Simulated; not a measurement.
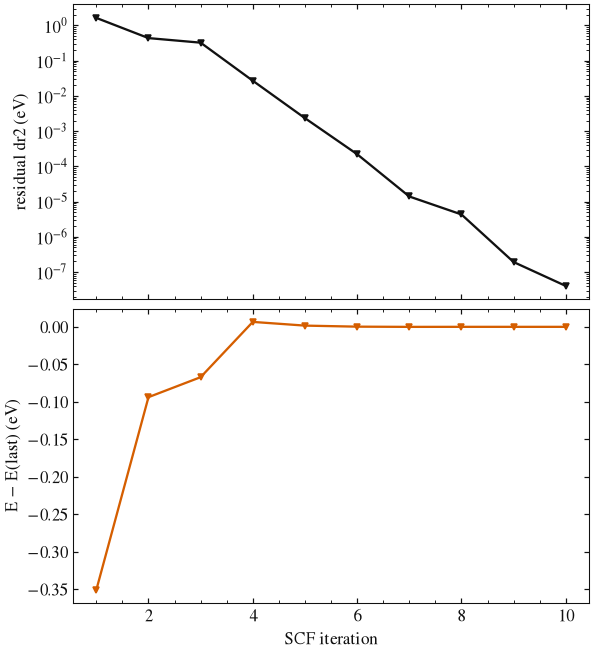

The plot shows the SCF iterations of a calculation: density residual dr2, Harris–Foulkes energy less its last value. The starting density is a sum of atomic densities corrected by a trained network.

CuI (4 atoms in the cell), run with an electronic-structure code.

```
crystal:
  lattice:
    - [3.9219421329, 0.0, 0.0]
    - [0.0, 3.9219421329, 0.0]
    - [0.0, 0.0, 6.3509106976]
  atoms:
    - { symbol: Cu, position: [0.5, 0.5, 0.0] }
    - { symbol: Cu, position: [0.0, 0.0, 0.0] }
    - { symbol: I, position: [0.5, 0.0, 0.272169385] }
    - { symbol: I, position: [0.0, 0.5, 0.727830615] }
basis:
  ecutwfc: 420
kpoints:
  mp_grid: { grid: [1, 1, 1] }
hamiltonian:
  xc: pbesol
scf:
  occupations: { method: gaussian, width: 0.02 }
  max_iter: 100
output:
  forces: true
  eigenvalues: true
  stress: true
```

Launched with:
```bash
dft run input.yaml --threads 1 --pin off --max-ram 2560MiB --backend cpu --events-out ev --progress --plain --runs-dir out
```

### How did this run end?

The run converged; it took 10 iterations. The residual falls at every step.

### Is anything amiss with this input?

The input holds a fault (one k-point for a small cell). The SCF closed all the same, which doesn't make the results meaningful for the real system.

The run behind this (4 atoms in its input) took 0.79 s on one thread of Arm Neoverse V2, with a peak memory of 0.28 GiB. The host was shared, so the time is rough. The program was a development build.
